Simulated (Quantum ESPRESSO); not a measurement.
## InTe (Fm-3m): the In K absorption edge

What does one-electron theory with a core hole give for the In K edge of InTe (Fm-3m)?

Method: X-ray absorption near-edge structure, plane-wave PAW PBEsol, one-electron final states by a Lanczos continued fraction, in Quantum ESPRESSO 7.5.

### Step 1. Set-up

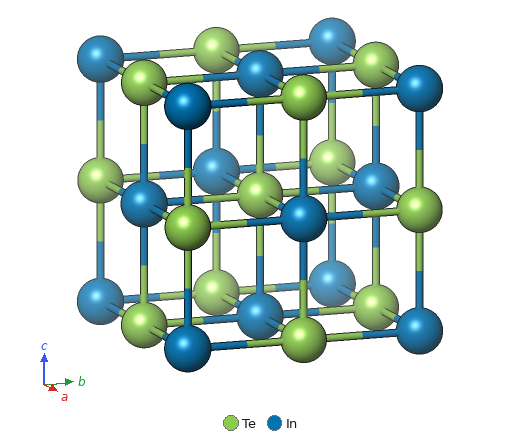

The cell as given, slightly off an axis (tellurium green, indium blue). This picture shows the conventional cell, with its axes. Some periodic images of atoms are drawn too.

Coordinates:

```cif
data_structure
_symmetry_space_group_name_H-M 'Fm-3m'
_symmetry_Int_Tables_number 225
_cell_length_a 6.1600
_cell_length_b 6.1600
_cell_length_c 6.1600
_cell_angle_alpha 90.000
_cell_angle_beta 90.000
_cell_angle_gamma 90.000
_cell_volume 233.74
loop_
_atom_site_label
_atom_site_type_symbol
_atom_site_symmetry_multiplicity
_atom_site_Wyckoff_symbol
_atom_site_fract_x
_atom_site_fract_y
_atom_site_fract_z
_atom_site_occupancy
Te1 Te 4 b 0.50000 0.00000 0.00000 1
In1 In 4 a 0.00000 0.00000 0.00000 1
```

### Step 2. The field without a hole

The ground state comes first: it tells whether the system has a gap, which decides how the excited electron is treated.

The PAW data sets are made with ld1.x, with reconstruction data.

Input file scf.in:

```
&control
   calculation='scf', prefix='x', pseudo_dir='../pp', outdir='tmp', tprnfor=.true.
/
&system
   ibrav=0, nat=2, ntyp=2, nbnd=14
   ecutwfc=41, ecutrho=240
   occupations='smearing', smearing='mv', degauss=0.015
/
&electrons
   conv_thr=2.0e-08, electron_maxstep=120
   mixing_beta=0.5
/
ATOMIC_SPECIES
Te 1.0 Te.pbesol-n-kjpaw.UPF
In3 1.0 In.pbesol-dn-kjpaw.UPF
CELL_PARAMETERS angstrom
  0.00000000 3.08000000 3.08000000
  3.08000000 0.00000000 3.08000000
  3.08000000 3.08000000 0.00000000
ATOMIC_POSITIONS crystal
Te   0.50000000 0.50000000 0.50000000
In3  0.00000000 0.00000000 0.00000000
K_POINTS automatic
8 8 8 0 0 0
```

Run with:

```sh
$ OMP_NUM_THREADS=1 mpirun --oversubscribe --bind-to none -np 4 pw.x -nk 4 -in scf.in > scf.out
```

Output:

```text
     [... banner and references ...]
using ibrav=0 with symmetry is DISCOURAGED, use correct ibrav instead

     G-vector sticks info
     --------------------

     Using Slab Decomposition

     bravais-lattice index     =            0
     lattice parameter (alat)  =       8.2312  a.u.
     unit-cell volume          =     394.3472 (a.u.)^3
     number of atoms/cell      =            2
     number of atomic types    =            2
     number of electrons       =        19.00
     number of Kohn-Sham states=           14
     kinetic-energy cutoff     =      41.0000  Ry
     charge density cutoff     =     240.0000  Ry
     scf convergence threshold =      2.0E-08
     mixing beta               =       0.5000
     number of iterations used =            8  plain     mixing
     Exchange-correlation= SLA  PW   PSX  PSC
                           (   1   4  10   8   0   0   0)

     celldm(1)=   8.231227  celldm(2)=   0.000000  celldm(3)=   0.000000
     celldm(4)=   0.000000  celldm(5)=   0.000000  celldm(6)=   0.000000

     crystal axes: (cart. coord. in units of alat)
               a(1) = (   0.000000   0.707107   0.707107 )
               a(2) = (   0.707107   0.000000   0.707107 )
               a(3) = (   0.707107   0.707107   0.000000 )

     reciprocal axes: (cart. coord. in units 2 pi/alat)
               b(1) = ( -0.707107  0.707107  0.707107 )
               b(2) = (  0.707107 -0.707107  0.707107 )
               b(3) = (  0.707107  0.707107 -0.707107 )

     PseudoPot. #1 for Te:     Pseudo is Projector augmented-wave + core cor, Zval =  6.0

     PseudoPot. #2 for In:     Pseudo is Projector augmented-wave + core cor, Zval = 13.0

     atomic species   valence    mass     pseudopotential
     Te                6.00     1.00000     Te( 1.00)
     In3              13.00     1.00000     In( 1.00)

     48 Sym. Ops., with inversion, found

   Cartesian axes

     site n.     atom                  positions (alat units)
         1        Te     tau(   1) = (   0.7071068   0.7071068   0.7071068  )
         2        In3    tau(   2) = (   0.0000000   0.0000000   0.0000000  )

     number of k points=    29  Marzari-Vanderbilt smearing, width (Ry)=  0.0150
                       cart. coord. in units 2pi/alat
        k(    1) = (   0.0000000   0.0000000   0.0000000), wk =   0.0039062
        k(    2) = (   0.0883883   0.0883883  -0.0883883), wk =   0.0312500
        k(    3) = (   0.1767767   0.1767767  -0.1767767), wk =   0.0312500
        k(    4) = (   0.2651650   0.2651650  -0.2651650), wk =   0.0312500
        k(    5) = (  -0.3535534  -0.3535534   0.3535534), wk =   0.0156250
[...]
k(   27) = (   0.0000000  -0.3535534   0.5303301), wk =   0.0937500
        k(   28) = (  -0.7071068   0.1767767  -0.0000000), wk =   0.0468750
        k(   29) = (  -0.7071068   0.3535534   0.0000000), wk =   0.0234375

     Dense  grid:    24693 G-vectors     FFT dimensions: (  45,  45,  45)

     Smooth grid:    13851 G-vectors     FFT dimensions: (  36,  36,  36)

     Initial potential from superposition of free atoms

     starting charge      18.9965, renormalised to      19.0000
     Starting wfcs are   13 randomized atomic wfcs +    1 random wfcs
     Checking if some PAW data can be deallocated...

     per-process dynamical memory:    43.9 Mb

     Self-consistent Calculation

     iteration #  1     ecut=    41.00 Ry     beta= 0.50
     Davidson diagonalization with overlap
     ethr =  1.00E-02,  avg # of iterations =  4.1

     Threshold (ethr) on eigenvalues was too large:
     Diagonalizing with lowered threshold

     Davidson diagonalization with overlap
     ethr =  9.36E-05,  avg # of iterations =  4.9

     total energy              =    -762.21451739 Ry
     estimated scf accuracy    <       0.01735215 Ry

     iteration #  2     ecut=    41.00 Ry     beta= 0.50
     Davidson diagonalization with overlap
[...]
ethr =  3.50E-09,  avg # of iterations =  3.1

     total energy              =    -762.21832824 Ry
     estimated scf accuracy    <       0.00000005 Ry

     iteration #  7     ecut=    41.00 Ry     beta= 0.50
     Davidson diagonalization with overlap
     ethr =  2.56E-10,  avg # of iterations =  2.3

     End of self-consistent calculation

          k = 0.0000 0.0000 0.0000 (  1807 PWs)   bands (ev):

    -6.4691  -6.4691  -6.4450  -6.4450  -6.4450  -4.4681   5.9017   6.5634
     6.5634   6.5634  13.5265  13.5265  13.5265  13.7223

          k = 0.0884 0.0884-0.0884 (  1768 PWs)   bands (ev):

    -6.4731  -6.4731  -6.4451  -6.4415  -6.4415  -4.3387   4.5159   6.5827
     6.5827   7.7588  12.4410  12.5907  12.5907  13.8439

          k = 0.1768 0.1768-0.1768 (  1760 PWs)   bands (ev):

    -6.4843  -6.4843  -6.4455  -6.4316  -6.4316  -3.9814   2.9245   6.6503
     6.6503   8.7287  11.3302  11.3448  11.3448  14.1969

          k = 0.2652 0.2652-0.2652 (  1745 PWs)   bands (ev):

    -6.4961  -6.4961  -6.4464  -6.4210  -6.4210  -3.5261   1.6714   6.7565
     6.7565   9.1318  10.4393  10.4393  10.5780  15.4833

          k =-0.3536-0.3536 0.3536 (  1718 PWs)   bands (ev):

    -6.5010  -6.5010  -6.4469  -6.4165  -6.4165  -3.2880   1.1587   6.8165
     6.8165   9.2319  10.1013  10.1013  10.2992  16.8427

          k = 0.1768 0.0000 0.0000 (  1768 PWs)   bands (ev):

[...]
k = 0.2652 0.0884-0.0884 (  1762 PWs)   bands (ev):

[...]
k = 0.3536 0.1768-0.1768 (  1762 PWs)   bands (ev):

[...]
k =-0.2652-0.4419 0.4419 (  1750 PWs)   bands (ev):

[...]
k =-0.1768-0.3536 0.3536 (  1756 PWs)   bands (ev):

[...]
k =-0.0884-0.2652 0.2652 (  1749 PWs)   bands (ev):

[...]
k = 0.0000-0.1768 0.1768 (  1755 PWs)   bands (ev):

[...]
k = 0.3536 0.0000 0.0000 (  1748 PWs)   bands (ev):

[...]
k = 0.4419 0.0884-0.0884 (  1741 PWs)   bands (ev):

[...]
k =-0.1768-0.5303 0.5303 (  1747 PWs)   bands (ev):

[...]
k = 0.0000-0.3536 0.3536 (  1750 PWs)   bands (ev):

[...]
k = 0.5303-0.0000 0.0000 (  1744 PWs)   bands (ev):

[...]
k = 0.0000-0.5303 0.5303 (  1738 PWs)   bands (ev):

[...]
k =-0.7071 0.0000 0.0000 (  1724 PWs)   bands (ev):

[...]
k = 0.3536 0.1768 0.0000 (  1741 PWs)   bands (ev):

[...]
k =-0.1768-0.3536 0.5303 (  1744 PWs)   bands (ev):

[...]
k =-0.1768-0.5303 0.7071 (  1753 PWs)   bands (ev):

[...]
k =-0.0884-0.4419 0.6187 (  1742 PWs)   bands (ev):

[...]
k = 0.0000-0.3536 0.5303 (  1742 PWs)   bands (ev):

    -6.5835  -6.4831  -6.4344  -6.4327  -6.4091  -2.8755   2.0909   3.9317
     5.0844   8.4262  10.5019  13.2939  13.4813  15.5329

          k =-0.7071 0.1768-0.0000 (  1744 PWs)   bands (ev):

    -6.6412  -6.4619  -6.4559  -6.4117  -6.4016  -2.6703   3.1070   3.1104
     4.4895   6.6395  11.6498  12.9853  15.3825  15.4159

          k =-0.7071 0.3536 0.0000 (  1744 PWs)   bands (ev):

    -6.6134  -6.4772  -6.4347  -6.4347  -6.4016  -2.6784   2.6500   3.7167
     3.7167   8.5126  10.7296  13.4592  13.4592  16.3443

     the Fermi energy is     8.2757 ev

!    total energy              =    -762.21832825 Ry
     total all-electron energy =    -25341.602693 Ry
     estimated scf accuracy    <          3.9E-09 Ry
     smearing contrib. (-TS)   =      -0.00082347 Ry
     internal energy E=F+TS    =    -762.21750478 Ry

     The total energy is F=E-TS. E is the sum of the following terms:
     one-electron contribution =     -45.59202336 Ry
     hartree contribution      =      37.70368407 Ry
     xc contribution           =     -62.25208982 Ry
     ewald contribution        =     -95.34596914 Ry
     one-center paw contrib.   =    -596.73110653 Ry

     convergence has been achieved in   7 iterations

     Forces acting on atoms (cartesian axes, Ry/au):

     atom    1 type  1   force =     0.00000000    0.00000000   -0.00000000
     atom    2 type  2   force =    -0.00000000   -0.00000000    0.00000000

     Total force =     0.000000     Total SCF correction =     0.000000

     XML data file, charge density, pseudopotentials, collected wavefunctions

=------------------------------------------------------------------------------=
   JOB DONE.
=------------------------------------------------------------------------------=
```

It took 15 s on 4 MPI ranks of Arm Neoverse N1, shared host; peak memory 0.07 GiB; 45 s of CPU time.

Absorbing atoms carry a label of their own (element plus a letter or digit), as the spectrum program needs them as separate species.

The mesh shows no gap, so the system is treated as a metal and the core electron is put at the Fermi level (neutral cell).

### Step 3. Spectrum without a core hole, In atom 2

This cheap baseline ignores the attraction of the hole: it shows the absorber's empty states as they are in the ground state.

The absorber has 6 Te at 3.08 Å (octahedral, site symmetry m-3m).

Input file xspectra.in:

```
&input_xspectra
   calculation='xanes_dipole', edge='K'
   prefix='x', outdir='tmp', xiabs=2, xe0=8.2757
   xonly_plot=.false., x_save_file='xanes.sav'
   xniter=3000, xcheck_conv=20, xerror=0.005
   xcoordcrys=.false., xepsilon(1)=1, xepsilon(2)=0, xepsilon(3)=0
/
&plot
   xnepoint=501, xemin=-10, xemax=70, terminator=.true., cut_occ_states=.true.
   xgamma=0.4
/
&pseudos
   filecore='../In.wfc'
/
&cut_occ
   cut_desmooth=0.1, cut_stepl=0.05, cut_stepu=0.05, cut_ierror=1e-5
/
7 7 7 0 0 0
```

Run with:

```sh
$ OMP_NUM_THREADS=1 mpirun --oversubscribe --bind-to none -np 4 xspectra.x -nk 4 -in xspectra.in > xspectra.out
```

Output:

```text
     [... banner and references ...]
Reading input_file

     calculation: xanes_dipole

     xepsilon  [cartesian coordinates]:   1.000000   0.000000   0.000000

     xonly_plot: FALSE
        => complete calculation: Lanczos + spectrum plot

     filecore (core-wavefunction file): ../In.wfc

     main plot parameters:
        cut_occ_states: TRUE
        gamma_mode:  constant
        -> using xgamma [eV]:  0.40
        xemin [eV]: -10.00
        xemax [eV]:  70.00
        xnepoint:  501
        xe0 [eV]:   8.275700 (energy zero read in input file)

[...]
x_save_file name:
     ->  xanes.sav
     x_save_file version:  2

     ... End STEP 1 ...

     ... Begin STEP 2 ...

     The spectrum is calculated using the following parameters:
        xe0 [eV]:    8.2757
        the occupied states are elimintate from the spectrum
        xemin [eV]: -10.00
        xemax [eV]:  70.00
        xnepoint:  501
        constant broadening parameter [eV]:    0.400
        Core level energy [eV]: -0.2794E+05
         (from electron binding energy of neutral atoms in X-ray data booklet)

     Cross-section successfully written in xanes.dat

     ... End STEP 2 ...

                                END JOB XSpectra
```

Wall time 68 s (4 MPI ranks); peak memory 0.07 GiB.

The core hole lives too briefly for so narrow a line (tabulated full width 7.9 eV). The run keeps xgamma small, and the tables are broadened afterwards: Lorentzian half width 3.96 eV (not a setting of the program: the run's 0.4 eV curve was folded afterwards with a further Lorentzian).

The In K spectrum, In atom 2, no core hole (energy from the energy zero of the input (xe0, at the border of filled and empty states); intensity scaled to a mean of 1 over the first 20 eV; folded afterwards to Lorentzian half width 3.96 eV; the points at xe0, where the cut of filled states can leave a spike, are interpolated):

```
E (eV)  intensity
  -2.0       0.42
  -0.5       0.56
   1.0       0.75
   2.5       0.93
   4.0       1.06
   5.5       1.11
   7.0       1.10
   8.5       1.06
  10.0       1.03
  11.5       1.00
  13.0       0.99
  14.5       0.99
  16.0       1.00
  17.5       1.01
  19.0       1.03
  20.5       1.05
  22.0       1.10
  23.5       1.15
  25.0       1.20
  26.5       1.23
  28.0       1.22
  29.5       1.18
  31.0       1.15
```

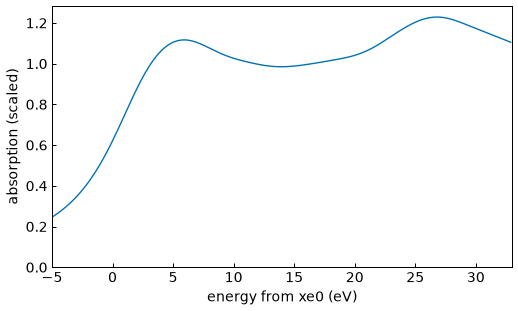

The In K edge, In atom 2, no core hole: main maxima at 5.8 and 26.8 eV.

Main maxima below 30 eV (height): 5.8 eV (1.12) and 26.8 eV (1.23). A K edge sees empty p states on the absorber.

### Step 4. Supercell without a hole, the energy reference

The photon energy needs a difference of total energies, so the cell and mesh of the coming hole run are first run without a hole.

Input file scf.in:

```
&control
   calculation='scf', prefix='x', pseudo_dir='../pp', outdir='tmp', tprnfor=.true.
/
&system
   ibrav=0, nat=8, ntyp=2, nbnd=47
   ecutwfc=41, ecutrho=240
   occupations='smearing', smearing='mv', degauss=0.015
/
&electrons
   conv_thr=8.0e-08, electron_maxstep=120
   mixing_beta=0.5
/
ATOMIC_SPECIES
Te 1.0 Te.pbesol-n-kjpaw.UPF
In 1.0 In.pbesol-dn-kjpaw.UPF
CELL_PARAMETERS angstrom
  0.00000000 -6.16000000 0.00000000
  -6.16000000 0.00000000 0.00000000
  0.00000000 0.00000000 -6.16000000
ATOMIC_POSITIONS crystal
Te   0.50000000 0.50000000 0.50000000
Te   0.00000000 0.50000000 0.00000000
Te   0.50000000 0.00000000 0.00000000
Te   0.00000000 0.00000000 0.50000000
In   0.00000000 0.00000000 0.00000000
In   0.50000000 0.00000000 0.50000000
In   0.00000000 0.50000000 0.50000000
In   0.50000000 0.50000000 0.00000000
K_POINTS automatic
4 4 4 0 0 0
```

Run with:

```sh
$ OMP_NUM_THREADS=1 mpirun --oversubscribe --bind-to none -np 4 pw.x -nk 4 -in scf.in > scf.out
```

Output:

```text
     [... banner and references ...]
[banner, memory and clock lines left out]
Found identity + (  0.5000  0.0000  0.5000) symmetry
     This is a supercell, fractional translations are disabled
     using ibrav=0 with symmetry is DISCOURAGED, use correct ibrav instead

     G-vector sticks info

     bravais-lattice index     =            0
     lattice parameter (alat)  =      11.6407  a.u.
     unit-cell volume          =    1577.3887 (a.u.)^3
[...]
atom    1 type  1   force =    -0.00000000   -0.00000000   -0.00000000
     atom    2 type  1   force =    -0.00000000   -0.00000000   -0.00000000
     atom    3 type  1   force =    -0.00000000   -0.00000000   -0.00000000
[...]
atom    7 type  2   force =    -0.00000000   -0.00000000   -0.00000000
     atom    8 type  2   force =    -0.00000000   -0.00000000   -0.00000000

     Total force =     0.000000     Total SCF correction =     0.000000

     XML data file, charge density, pseudopotentials, collected wavefunctions
[key lines of the parts left out:]
!    total energy              =   -3048.86910595 Ry
the Fermi energy is     8.3613 ev
convergence has been achieved in   9 iterations
```

Wall time 52 s (4 MPI ranks); peak memory 0.22 GiB.

Reference energy: -1379160.221 eV with the cores included.

### Step 5. The atom with a core hole

The frozen core must hold the hole, so the absorber gets a data set of its own.

Input file In.pbesol-dn-kjpaw-1sch.ld1.in:

```
&input
   title='In', zed=49., rel=1, iswitch=3, dft='PBESOL',
   config='1s1 2s2 2p6 3s2 3p6 3d10 4s2 4p6 5s2 5p2 4d10'
/
&inputp
   file_pseudopw='In.pbesol-dn-kjpaw-1sch.UPF', author='',
   lpaw=.true.,
   pseudotype=3,
   lloc=-1,
   rcloc=1.9,
   which_augfun='PSQ',
   rmatch_augfun_nc=.true.,
   nlcc=.true.,
   new_core_ps=.true.,
   rcore=1.2,
   tm=.true.,
   zval=14,
   lgipaw_reconstruction=.true., use_paw_as_gipaw=.true.
/
6
5S  1  0  2.00  0.00  1.80  2.00  0.0
5S  1  0  0.00  3.00  1.80  2.00  0.0
5P  2  1  2.00  0.00  1.90  2.50  0.0
5P  2  1  0.00  6.00  1.90  2.50  0.0
4D  3  2  10.00  0.00  1.40  1.70  0.0
4D  3  2  0.00  5.00  1.40  1.70  0.0
```

Run with:

```sh
$ ld1.x < In.pbesol-dn-kjpaw-1sch.ld1.in > In.pbesol-dn-kjpaw-1sch.ld1.out
```

Output:

```text
     [... banner and references ...]
PAW data will be used for GIPAW calculation
     --------------------------- All-electron run ----------------------------

     In
     scalar relativistic calculation

     atomic number is 49.00
     dft =PBESOL   lsd =0 sic =0 latt =0  beta=0.20 tr2=1.0E-14
     Exchange-correlation= PBESOL
                           (   1   4  10   8   0   0   0)
     mesh =1241 r(mesh) = 100.30140 a.u. xmin = -7.00 dx = 0.01250
     1 Ry =  13.60569312 eV, c = 137.03599908

     n l     nl                  e(Ry)          e(Ha)          e(eV)
     1 0     1S 1( 1.00)     -2086.0353     -1043.0177    -28381.9563
     2 0     2S 1( 2.00)      -317.6421      -158.8211     -4321.7415
     2 1     2P 1( 6.00)      -288.3529      -144.1765     -3923.2416
[...]
3 2     3D 1(10.00)       -34.8855       -17.4427      -474.6412
[...]
4 2     4D 1(10.00)        -1.9123        -0.9561       -26.0180

     final scf error:  3.4E-15 reached in  35 iterations

     Etot =   -9696.655038 Ry,   -4848.327519 Ha, -131929.712766 eV

     Ekin =   10037.932839 Ry,    5018.966420 Ha,  136573.033801 eV
     Encl =  -23927.547262 Ry,  -11963.773631 Ha, -325550.865238 eV
     Eh   =    4475.450405 Ry,    2237.725203 Ha,   60891.604802 eV
     Exc  =    -282.491020 Ry,    -141.245510 Ha,   -3843.486131 eV

     normalization and overlap integrals

     s(1S/1S) =  1.000000  <r> =   0.0295  <r2> =    0.0012  r(max) =   0.0192
     s(1S/2S) = -0.012900
     s(1S/3S) = -0.005396
     s(1S/4S) = -0.002402
[...]
s(2S/2S) =  1.000000  <r> =   0.1267  <r2> =    0.0189  r(max) =   0.1076
[...]
s(2P/2P) =  1.000000  <r> =   0.1099  <r2> =    0.0147  r(max) =   0.0849
[...]
Encl =  -23927.547262 Ry,  -11963.773631 Ha, -325550.865238 eV
     Eh   =    4475.450405 Ry,    2237.725203 Ha,   60891.604802 eV
     Exc  =    -282.491020 Ry,    -141.245510 Ha,   -3843.486131 eV

     normalization and overlap integrals

[...]
s(3S/5S) = -0.000297
[...]
s(3P/5P) = -0.000192
     s(3D/3D) =  1.000000  <r> =   0.3144  <r2> =    0.1174  r(max) =   0.2517
     s(3D/4D) = -0.000525
     s(4S/4S) =  1.000000  <r> =   0.8241  <r2> =    0.7686  r(max) =   0.7469
     s(4S/5S) = -0.000183
     s(4P/4P) =  1.000000  <r> =   0.8869  <r2> =    0.8993  r(max) =   0.7852
     s(4P/5P) = -0.000118
     s(5S/5S) =  1.000000  <r> =   2.4121  <r2> =    6.6509  r(max) =   2.0303
     s(5P/5P) =  1.000000  <r> =   3.2262  <r2> =   12.1942  r(max) =   2.5426
     s(4D/4D) =  1.000000  <r> =   1.0979  <r2> =    1.4353  r(max) =   0.8897

     ------------------------ End of All-electron run ------------------------

     ---------------------- Testing the pseudopotential ----------------------

     In
     scalar relativistic calculation

     atomic number is 49.00   valence charge is 14.00
     dft = SLA  PW   PSX  PSC   lsd =0 sic =0 latt =0  beta=0.20 tr2=1.0E-14
     mesh =1241 r(mesh) = 100.30140 xmin = -7.00 dx = 0.01250

     n l     nl             e AE (Ry)        e PS (Ry)    De AE-PS (Ry)
     1 0     5S   1( 2.00)       -0.76680       -0.76681        0.00000
     2 1     5P   1( 2.00)       -0.27422       -0.27422        0.00000
     3 2     4D   1(10.00)       -1.91229       -1.91229        0.00000

     eps = 5.6E-16  iter =  4

     Etot =   -9696.655038 Ry,   -4848.327519 Ha, -131929.712766 eV
     Etotps =  -394.903138 Ry,    -197.451569 Ha,   -5372.930911 eV

     Ekin =     257.134416 Ry,     128.567208 Ha,    3498.491953 eV
     Encl =    -490.406661 Ry,    -245.203331 Ha,   -6672.322538 eV
     Ehrt =     120.860119 Ry,      60.430059 Ha,    1644.385689 eV
     Ecxc =    -282.491012 Ry,    -141.245506 Ha,   -3843.486015 eV
     (Ecc =     -24.230028 Ry,     -12.115014 Ha,    -329.666330 eV)

     ---------------------- End of pseudopotential test ----------------------
```

The job ended after 0.97 s (1 MPI rank; peak memory 0.13 GiB).

Removing the core electron and adding it to the valence shell costs the free atom 28045.0 eV.

(Part 1 of 2 ends here.)

[Banner, clock and machine lines of the logs are left out without a mark of their own.]

[Logs are printed without paths, hosts, clocks, repeated set-up lines and the standing remarks that a program may print on its own settings, such as how far it seeks lower states.]

[Hosts, paths, dates, database ids (printed as entryN), source tags and the programs' standing remarks are cut or masked in the printed files.]

[Lists of maxima count a maximum above −3 eV only where it reaches 4 % of the highest in the window and stands out from its surroundings by 2 % of it (1.5 % where it reaches 55 %); shoulders and weaker maxima are passed over, and of the rest the first, up to two pre-edge ones and the few strongest are named.]
